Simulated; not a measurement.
**La$_{2}$Cr$_{2}$C$_{3}$: geometry relaxation (part 1 of 2)**

La$_{2}$Cr$_{2}$C$_{3}$ (7 atoms in the cell), computed with DFT PBE, scalar-relativistic, plane waves, PAW, no spin polarisation.

The structure derives from a Materials Project entry. It belongs to a series of runs on one base structure; here: Yb -> La on all its sites, cell and atoms relaxed.

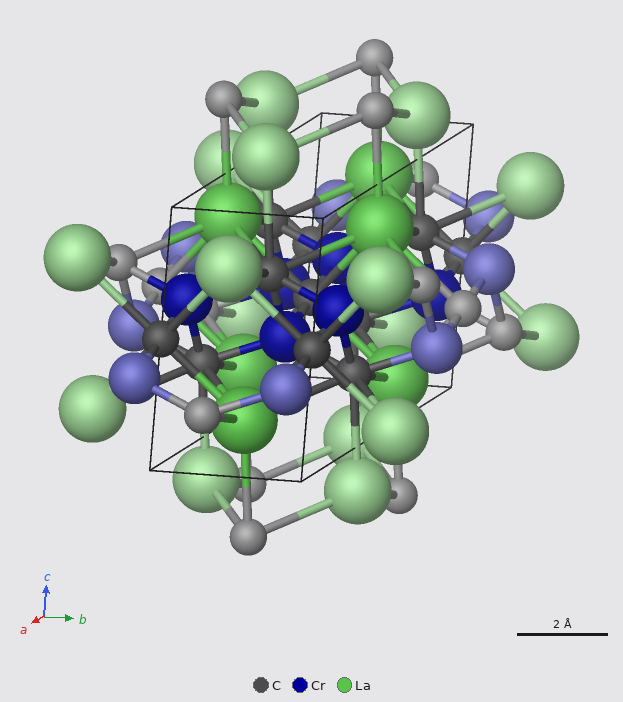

*The structure as given in the input (ball-and-stick view of the cell 2 times as large as that of the calculation, set on its symmetry axes, seen slightly off an axis; neighbours outside the cell are drawn fainter). An atom can appear more than once, as a periodic image.*

Input:
```yaml
crystal:
  lattice:
    - [5.1829756793, -1.7944428242, -0.0006306535]
    - [5.1829756793, 1.7944428242, -0.0006306535]
    - [-1.5128047041, 0.0, 5.7269611482]
  atoms:
    - { symbol: C, position: [0.0, 0.0, 0.5] }
    - { symbol: C, position: [0.6965454928, 0.6965454928, 0.3016473678] }
    - { symbol: C, position: [0.3034545072, 0.3034545072, 0.6983526322] }
    - { symbol: Cr, position: [0.1608038398, 0.1608038398, 0.4080029495] }
    - { symbol: Cr, position: [0.8391961602, 0.8391961602, 0.5919970505] }
    - { symbol: La, position: [0.4027007918, 0.4027007918, 0.1778762779] }
    - { symbol: La, position: [0.5972992082, 0.5972992082, 0.8221237221] }
basis:
  ecutwfc: 420
kpoints:
  mp_grid: { grid: [10, 10, 6] }
hamiltonian:
  xc: pbe
scf:
  occupations: { method: gaussian, width: 0.05 }
output:
  forces: true
  stress: true
  eigenvalues: true
relax:
  adjacent_minimum: "off"
  f_tol: 0.01
  max_steps: 50
  cell: { stress_tol: 0.1 }
```

Launched with:
```bash
dft run input.yaml --threads 8 --pin off --max-ram 14336MiB --backend cpu --events-out ev --progress --plain --runs-dir out
```

Log:
```
Engine: dft, aarch64-unknown-linux-gnu
Pseudopotentials: kind: paw
Pseudopotential: C, paw, valence charge 4, recommended cutoff 420 eV (normal), C.paw
Pseudopotential: Cr, paw, valence charge 14, recommended cutoff 420 eV (normal), Cr.paw
Pseudopotential: La, paw, valence charge 11, recommended cutoff 420 eV (normal), La.paw
Functional definition: PBE
  parameter kappa = 0.804
  parameter beta = 0.06672455060314922
  exchange = pbe_x(kappa = kappa, mu = beta*pi^2/3)
  correlation = pbe_c(beta = beta)
Crystal: 7 atoms, lattice volume = 106.524 Å³
Basis set: ecut = 420 eV, 2085 PW (Γ), exchange–correlation on 80×80×80 points (8 copies of the dense FFT grid, shifted against one another)
Bands: 38, of which v1, the nominal top of the filled ones, is band 31 counted from 1 (30 counted from 0)
Symmetry: 4 space group operations
Space group: C2/m (ITA 12), of the structure as read, at distance tolerance 4.7e-5 Å
k-points: 172 of 600
Non-local potential: C, projectors of the file, l = 0: 2, l = 1: 2, l = 2: 1
Non-local potential: Cr, projectors of the file, l = 0: 3, l = 1: 2, l = 2: 3, l = 3: 1
Non-local potential: La, projectors of the file, l = 0: 3, l = 1: 2, l = 2: 2, l = 3: 3
PAW form: soft (Blöchl's): semilocal exchange-correlation on the pseudo side does not see the compensation charge
PAW one-centre angular grid: C, 110 points (default); XC on 64 Gauss nodes
PAW one-centre angular grid: Cr, 590 points (default); XC on 64 Gauss nodes
PAW one-centre angular grid: La, 590 points (default); XC on 64 Gauss nodes
Initial density: superposition of atomic densities (neutral atoms: chi_scale 0, normalization atom), corrected by the library's trained network
Initial wavefunctions: pseudopotential atomic-orbital guess
Functional: x = pbe(κ = 0.804, μ = 0.2195149727645171), c = pbe(β = 0.06672455060314922)
SCF iter   1: F=—  HF=-20009.871658 eV  |F-HF|=—  |Δ(HF+E_count)|=         —  Δρ=8.29e-3  dr2=4.20e-2  ethr=1.77e-3  ⟨swp⟩=5.2  Hψ=27276  notcnv=0
preconditioner: auto → Kerker (q_TF=auto, 2.493 Å⁻¹)  [metal: Δε(μ)=0.011 eV  Ē_g=8.781 eV  σ=0.050 eV  W_gap=0.13  n_scr=26 (ndim 8)  ℏωp=23.3 eV  f_vac=0.000  D(μ)=3.83/eV (n_scr^D=28)]
SCF iter   2: F=—  HF=-20009.860422 eV  |F-HF|=—  |Δ(HF+E_count)|=   1.12e-2  Δρ=3.69e-3  dr2=9.62e-3  ethr=6.77e-5  ⟨swp⟩=2.2  Hψ=13535  notcnv=0  defer=316
SCF iter   3: F=—  HF=-20009.859016 eV  |F-HF|=—  |Δ(HF+E_count)|=   1.41e-3  Δρ=8.67e-4  dr2=7.34e-4  ethr=1.55e-5  ⟨swp⟩=2.2  Hψ=9665  notcnv=0  defer=316
SCF iter   4: F=—  HF=-20009.858993 eV  |F-HF|=—  |Δ(HF+E_count)|=   2.22e-5  Δρ=2.22e-4  dr2=7.12e-5  ethr=1.18e-6  ⟨swp⟩=2.6  Hψ=10906  notcnv=0  defer=316
SCF iter   5: F=—  HF=-20009.859015 eV  |F-HF|=—  |Δ(HF+E_count)|=   2.17e-5  Δρ=9.68e-5  dr2=1.02e-5  ethr=1.15e-7  ⟨swp⟩=2.0  Hψ=9300  notcnv=0  defer=316
SCF iter   6: F=—  HF=-20009.859014 eV  |F-HF|=—  |Δ(HF+E_count)|=   6.49e-7  Δρ=2.80e-5  dr2=1.15e-6  ethr=1.65e-8  ⟨swp⟩=2.0  Hψ=9018  notcnv=0  defer=316
SCF iter   7: F=-20009.859014 eV  HF=-20009.859014 eV  |F-HF|=1.98e-8  |Δ(HF+E_count)|=   2.44e-8  Δρ=6.79e-6  dr2=5.95e-8  ethr=1.61e-10  ⟨swp⟩=10.6  Hψ=32193  notcnv=0
SCF 1 converged in 7 iterations: F = -20009.859014 eV  dr2 = 5.95e-8
  greatest PAW one-centre occupation: 1.000 electrons in one spin orbital (limit 2), on the Cr atom at site 4 (counted from 0), in its partial waves of l = 0
relax step   1: F+E_penalty+E_count = -20009.85901444 eV  Δ(F+E_penalty+E_count) = +0.000e0 eV  max|allowed force component| = 6.517e-2 eV/Å  Δτ_max = 0.0000 Å  P = +0.055 GPa  Ω = 106.524 Å³  (7 SCF iters, dr2 threshold 1.00e-7 eV, accepted)
Crystal: 7 atoms, lattice volume = 106.932 Å³
Basis set: ecut = 420 eV, 2087 PW (Γ), exchange–correlation on 80×80×80 points (8 copies of the dense FFT grid, shifted against one another)
Initial density: handed on by an earlier stage of this run
Initial wavefunctions: those handed on with the density
iter 1 solved again at ethr=4.00e-5 eV; its pass at ethr=3.10e-3 eV (dr2=2.48e-2 eV) is discarded
SCF iter   1: F=—  HF=-20009.859682 eV  |F-HF|=—  |Δ(HF+E_count)|=         —  Δρ=2.69e-3  dr2=2.39e-2  ethr=4.00e-5  ⟨swp⟩=1.7  Hψ=32420  notcnv=0
preconditioner: auto → Kerker (q_TF=auto, 2.491 Å⁻¹)  [metal: Δε(μ)=0.009 eV  Ē_g=8.758 eV  σ=0.050 eV  W_gap=0.10  n_scr=26 (ndim 8)  ℏωp=23.3 eV  f_vac=0.000  D(μ)=3.64/eV (n_scr^D=26)]
SCF iter   2: F=—  HF=-20009.855956 eV  |F-HF|=—  |Δ(HF+E_count)|=   3.73e-3  Δρ=1.54e-3  dr2=9.60e-3  ethr=3.85e-5  ⟨swp⟩=1.0  Hψ=6536  notcnv=0
SCF iter   3: F=—  HF=-20009.853362 eV  |F-HF|=—  |Δ(HF+E_count)|=   2.59e-3  Δρ=3.97e-4  dr2=4.10e-4  ethr=1.55e-5  ⟨swp⟩=2.0  Hψ=10344  notcnv=0
SCF iter   4: F=—  HF=-20009.853280 eV  |F-HF|=—  |Δ(HF+E_count)|=   8.15e-5  Δρ=1.65e-4  dr2=3.37e-5  ethr=6.61e-7  ⟨swp⟩=2.0  Hψ=11468  notcnv=0
SCF iter   5: F=—  HF=-20009.853270 eV  |F-HF|=—  |Δ(HF+E_count)|=   1.01e-5  Δρ=7.58e-5  dr2=7.50e-6  ethr=5.43e-8  ⟨swp⟩=2.2  Hψ=8786  notcnv=0
SCF iter   6: F=—  HF=-20009.853270 eV  |F-HF|=—  |Δ(HF+E_count)|=   1.43e-7  Δρ=1.53e-5  dr2=2.80e-7  ethr=1.21e-8  ⟨swp⟩=2.1  Hψ=9201  notcnv=0
SCF iter   7: F=-20009.853270 eV  HF=-20009.853270 eV  |F-HF|=7.22e-9  |Δ(HF+E_count)|=   7.28e-8  Δρ=4.28e-6  dr2=2.58e-8  ethr=4.28e-10  ⟨swp⟩=8.0  Hψ=29986  notcnv=0
SCF 2 converged in 7 iterations: F = -20009.853270 eV  dr2 = 2.58e-8
relax step   2: F+E_penalty+E_count = -20009.85327027 eV  Δ(F+E_penalty+E_count) = +5.744e-3 eV  max|allowed force component| = 2.044e-1 eV/Å  Δτ_max = 0.0294 Å  P = -0.454 GPa  Ω = 106.932 Å³  energy of the carried Pulay correction = -4.431e-4 eV  (7 SCF iters, dr2 threshold 2.65e-7 eV, rejected (line search))
Crystal: 7 atoms, lattice volume = 106.637 Å³
iter 1 solved again at ethr=2.79e-5 eV; its pass at ethr=3.10e-3 eV (dr2=1.73e-2 eV) is discarded
SCF iter   1: F=—  HF=-20009.863803 eV  |F-HF|=—  |Δ(HF+E_count)|=         —  Δρ=2.15e-3  dr2=1.63e-2  ethr=2.79e-5  ⟨swp⟩=1.5  Hψ=32060  notcnv=0
preconditioner: auto → Kerker (q_TF=auto, 2.493 Å⁻¹)  [metal: Δε(μ)=0.002 eV  Ē_g=8.773 eV  σ=0.050 eV  W_gap=0.03  n_scr=26 (ndim 8)  ℏωp=23.3 eV  f_vac=0.000  D(μ)=4.02/eV (n_scr^D=36)]
SCF iter   2: F=—  HF=-20009.861348 eV  |F-HF|=—  |Δ(HF+E_count)|=   2.46e-3  Δρ=1.26e-3  dr2=6.63e-3  ethr=2.62e-5  ⟨swp⟩=1.0  Hψ=6536  notcnv=0
SCF iter   3: F=—  HF=-20009.859584 eV  |F-HF|=—  |Δ(HF+E_count)|=   1.76e-3  Δρ=2.64e-4  dr2=2.00e-4  ethr=1.07e-5  ⟨swp⟩=2.0  Hψ=9928  notcnv=0
SCF iter   4: F=—  HF=-20009.859557 eV  |F-HF|=—  |Δ(HF+E_count)|=   2.76e-5  Δρ=1.09e-4  dr2=1.27e-5  ethr=3.22e-7  ⟨swp⟩=2.0  Hψ=11774  notcnv=0
SCF iter   5: F=—  HF=-20009.859546 eV  |F-HF|=—  |Δ(HF+E_count)|=   1.09e-5  Δρ=3.15e-5  dr2=1.27e-6  ethr=2.04e-8  ⟨swp⟩=2.4  Hψ=10473  notcnv=0
SCF iter   6: F=—  HF=-20009.859547 eV  |F-HF|=—  |Δ(HF+E_count)|=   7.85e-7  Δρ=1.38e-5  dr2=2.28e-7  ethr=2.06e-9  ⟨swp⟩=2.0  Hψ=11090  notcnv=0
SCF iter   7: F=—  HF=-20009.859547 eV  |F-HF|=—  |Δ(HF+E_count)|=   1.75e-8  Δρ=3.80e-6  dr2=2.19e-8  ethr=3.68e-10  ⟨swp⟩=2.0  Hψ=9250  notcnv=0
SCF iter   8: F=—  HF=-20009.859547 eV  |F-HF|=—  |Δ(HF+E_count)|=  5.57e-10  Δρ=1.38e-6  dr2=3.28e-9  ethr=3.53e-11  ⟨swp⟩=2.0  Hψ=9087  notcnv=0
SCF iter   9: F=—  HF=-20009.859547 eV  |F-HF|=—  |Δ(HF+E_count)|=  1.89e-10  Δρ=4.85e-7  dr2=3.87e-10  ethr=5.29e-12  ⟨swp⟩=2.0  Hψ=10311  notcnv=0
SCF iter  10: F=-20009.859547 eV  HF=-20009.859547 eV  |F-HF|=7.28e-12  |Δ(HF+E_count)|=  1.09e-11  Δρ=9.50e-8  dr2=1.05e-11  ethr=1.00e-12  ⟨swp⟩=6.2  Hψ=27229  notcnv=0
SCF 3 converged in 10 iterations: F = -20009.859547 eV  dr2 = 1.05e-11
relax step   3: F+E_penalty+E_count = -20009.85954685 eV  Δ(F+E_penalty+E_count) = -5.324e-4 eV  max|allowed force component| = 3.657e-2 eV/Å  Δτ_max = 0.0042 Å  P = -0.058 GPa  Ω = 106.637 Å³  energy of the carried Pulay correction = -1.224e-4 eV  (10 SCF iters, accepted)
Crystal: 7 atoms, lattice volume = 106.721 Å³
iter 1 solved again at ethr=6.14e-6 eV; its pass at ethr=3.10e-3 eV (dr2=3.81e-3 eV) is discarded
SCF iter   1: F=—  HF=-20009.860321 eV  |F-HF|=—  |Δ(HF+E_count)|=         —  Δρ=1.53e-3  dr2=3.77e-3  ethr=6.14e-6  ⟨swp⟩=2.0  Hψ=34718  notcnv=0
preconditioner: auto → Kerker (q_TF=auto, 2.492 Å⁻¹)  [metal: Δε(μ)=0.003 eV  Ē_g=8.770 eV  σ=0.050 eV  W_gap=0.03  n_scr=26 (ndim 8)  ℏωp=23.3 eV  f_vac=0.000  D(μ)=3.98/eV (n_scr^D=36)]
SCF iter   2: F=—  HF=-20009.859950 eV  |F-HF|=—  |Δ(HF+E_count)|=   3.71e-4  Δρ=6.58e-4  dr2=7.18e-4  ethr=6.08e-6  ⟨swp⟩=1.0  Hψ=6536  notcnv=0
SCF iter   3: F=—  HF=-20009.859810 eV  |F-HF|=—  |Δ(HF+E_count)|=   1.40e-4  Δρ=2.26e-4  dr2=1.07e-4  ethr=1.16e-6  ⟨swp⟩=2.0  Hψ=9558  notcnv=0
SCF iter   4: F=—  HF=-20009.859792 eV  |F-HF|=—  |Δ(HF+E_count)|=   1.78e-5  Δρ=6.52e-5  dr2=5.83e-6  ethr=1.73e-7  ⟨swp⟩=2.1  Hψ=8447  notcnv=0
SCF iter   5: F=—  HF=-20009.859821 eV  |F-HF|=—  |Δ(HF+E_count)|=   2.88e-5  Δρ=1.33e-5  dr2=2.41e-7  ethr=9.40e-9  ⟨swp⟩=2.1  Hψ=9624  notcnv=0
SCF iter   6: F=-20009.859821 eV  HF=-20009.859821 eV  |F-HF|=9.25e-9  |Δ(HF+E_count)|=   1.47e-8  Δρ=4.93e-6  dr2=2.95e-8  ethr=1.35e-10  ⟨swp⟩=7.8  Hψ=29322  notcnv=0
SCF 4 converged in 6 iterations: F = -20009.859821 eV  dr2 = 2.95e-8
relax step   4: F+E_penalty+E_count = -20009.85982095 eV  Δ(F+E_penalty+E_count) = -2.741e-4 eV  max|allowed force component| = 2.852e-2 eV/Å  Δτ_max = 0.0135 Å  P = -0.022 GPa  Ω = 106.721 Å³  energy of the carried Pulay correction = -2.134e-4 eV  (6 SCF iters, dr2 threshold 8.36e-8 eV, accepted)
Crystal: 7 atoms, lattice volume = 106.677 Å³
iter 1 solved again at ethr=2.70e-7 eV; its pass at ethr=3.10e-3 eV (dr2=1.67e-4 eV) is discarded
SCF iter   1: F=—  HF=-20009.860106 eV  |F-HF|=—  |Δ(HF+E_count)|=         —  Δρ=4.78e-4  dr2=1.76e-4  ethr=2.70e-7  ⟨swp⟩=2.1  Hψ=36167  notcnv=0
preconditioner: auto → Kerker (q_TF=auto, 2.492 Å⁻¹)  [metal: Δε(μ)=0.002 eV  Ē_g=8.773 eV  σ=0.050 eV  W_gap=0.02  n_scr=26 (ndim 8)  ℏωp=23.3 eV  f_vac=0.000  D(μ)=3.95/eV (n_scr^D=32)]
SCF iter   2: F=—  HF=-20009.860071 eV  |F-HF|=—  |Δ(HF+E_count)|=   3.53e-5  Δρ=2.47e-4  dr2=5.22e-5  ethr=2.70e-7  ⟨swp⟩=1.9  Hψ=8808  notcnv=0
SCF iter   3: F=—  HF=-20009.860072 eV  |F-HF|=—  |Δ(HF+E_count)|=   1.28e-6  Δρ=4.42e-5  dr2=3.09e-6  ethr=8.42e-8  ⟨swp⟩=2.0  Hψ=11501  notcnv=0
SCF iter   4: F=—  HF=-20009.860077 eV  |F-HF|=—  |Δ(HF+E_count)|=   4.86e-6  Δρ=1.86e-5  dr2=5.17e-7  ethr=4.98e-9  ⟨swp⟩=2.0  Hψ=11512  notcnv=0
SCF iter   5: F=—  HF=-20009.860077 eV  |F-HF|=—  |Δ(HF+E_count)|=   3.12e-8  Δρ=7.74e-6  dr2=8.80e-8  ethr=8.34e-10  ⟨swp⟩=2.0  Hψ=9249  notcnv=0
SCF iter   6: F=-20009.860077 eV  HF=-20009.860077 eV  |F-HF|=2.40e-10  |Δ(HF+E_count)|=   7.43e-9  Δρ=1.40e-6  dr2=1.76e-9  ethr=8.20e-11  ⟨swp⟩=5.6  Hψ=26622  notcnv=0
SCF 5 converged in 6 iterations: F = -20009.860077 eV  dr2 = 1.76e-9
relax step   5: F+E_penalty+E_count = -20009.86007679 eV  Δ(F+E_penalty+E_count) = -2.558e-4 eV  max|allowed force component| = 1.120e-3 eV/Å  Δτ_max = 0.0030 Å  P = +0.049 GPa  Ω = 106.677 Å³  energy of the carried Pulay correction = -1.658e-4 eV  (6 SCF iters, dr2 threshold 5.08e-8 eV, accepted)
Initial wavefunctions: pseudopotential atomic-orbital guess (no wavefunctions were taken with the density)
iter 1 solved again at ethr=8.31e-8 eV; its pass at ethr=3.10e-3 eV (dr2=5.15e-5 eV) is discarded
SCF iter   1: F=—  HF=-20009.860225 eV  |F-HF|=—  |Δ(HF+E_count)|=         —  Δρ=6.06e-5  dr2=9.34e-8  ethr=8.31e-8  ⟨swp⟩=3.8  Hψ=48474  notcnv=0
preconditioner: auto → Kerker (q_TF=auto, 2.492 Å⁻¹)  [metal: Δε(μ)=0.002 eV  Ē_g=8.773 eV  σ=0.050 eV  W_gap=0.02  n_scr=26 (ndim 8)  ℏωp=23.3 eV  f_vac=0.000  D(μ)=3.94/eV (n_scr^D=32)]
SCF iter   2: F=—  HF=-20009.860259 eV  |F-HF|=—  |Δ(HF+E_count)|=   3.45e-5  Δρ=3.08e-5  dr2=2.49e-8  ethr=1.51e-10  ⟨swp⟩=2.7  Hψ=12206  notcnv=0
SCF iter   3: F=—  HF=-20009.860263 eV  |F-HF|=—  |Δ(HF+E_count)|=   3.95e-6  Δρ=9.60e-7  dr2=1.05e-9  ethr=4.01e-11  ⟨swp⟩=2.6  Hψ=10358  notcnv=0
iter 4 did not close the SCF: its close was put off for the readings that it lacked (scf_convergence_deferred on its scf_iter line)
SCF iter   4: F=-20009.860263 eV  HF=-20009.860263 eV  |F-HF|=1.82e-11  |Δ(HF+E_count)|=  4.37e-11  Δρ=3.21e-7  dr2=1.12e-10  ethr=1.70e-12  ⟨swp⟩=2.2  Hψ=9953  notcnv=0
iter 5 did not close the SCF: its close was put off for the readings that it lacked (scf_convergence_deferred on its scf_iter line)
SCF iter   5: F=-20009.860263 eV  HF=-20009.860263 eV  |F-HF|=7.28e-12  |Δ(HF+E_count)|=  3.64e-11  Δρ=8.29e-8  dr2=1.43e-11  ethr=1.00e-12  ⟨swp⟩=1.0  Hψ=6542  notcnv=0
iter 6 did not close the SCF: its close was put off for the readings that it lacked (scf_convergence_deferred on its scf_iter line)
SCF iter   6: F=-20009.860263 eV  HF=-20009.860263 eV  |F-HF|=3.64e-12  |Δ(HF+E_count)|=  7.28e-12  Δρ=3.44e-8  dr2=1.61e-12  ethr=1.00e-12  ⟨swp⟩=1.0  Hψ=6536  notcnv=0
iter 7 did not close the SCF: its close was put off for the readings that it lacked (scf_convergence_deferred on its scf_iter line)
SCF iter   7: F=-20009.860263 eV  HF=-20009.860263 eV  |F-HF|=3.64e-12  |Δ(HF+E_count)|=  3.64e-12  Δρ=2.24e-8  dr2=3.92e-13  ethr=1.00e-12  ⟨swp⟩=1.0  Hψ=6536  notcnv=0
SCF iter   8: F=-20009.860263 eV  HF=-20009.860263 eV  |F-HF|=3.64e-12  |Δ(HF+E_count)|=  3.64e-12  Δρ=3.99e-9  dr2=1.04e-14  ethr=1.00e-12  ⟨swp⟩=3.6  Hψ=19711  notcnv=0
SCF 6 converged in 8 iterations: F = -20009.860263 eV  dr2 = 1.04e-14
relax step   6: F+E_penalty+E_count = -20009.86026301 eV  Δ(F+E_penalty+E_count) = -1.862e-4 eV  max|allowed force component| = 1.103e-3 eV/Å  Δτ_max = 0.0000 Å  P = +0.052 GPa  Ω = 106.677 Å³  stress off target by 8.90e-2 GPa  SCF on the basis re-selected at this cell (its energy is not comparable with the rows above)  (8 SCF iters)
```

The PBE cell relaxation behind this (7 atoms in its input) took 37 s of wall time on 8 threads of Arm Neoverse V2, with a peak memory of 0.98 GiB. The host was shared, so the time is rough. The program was a development build.
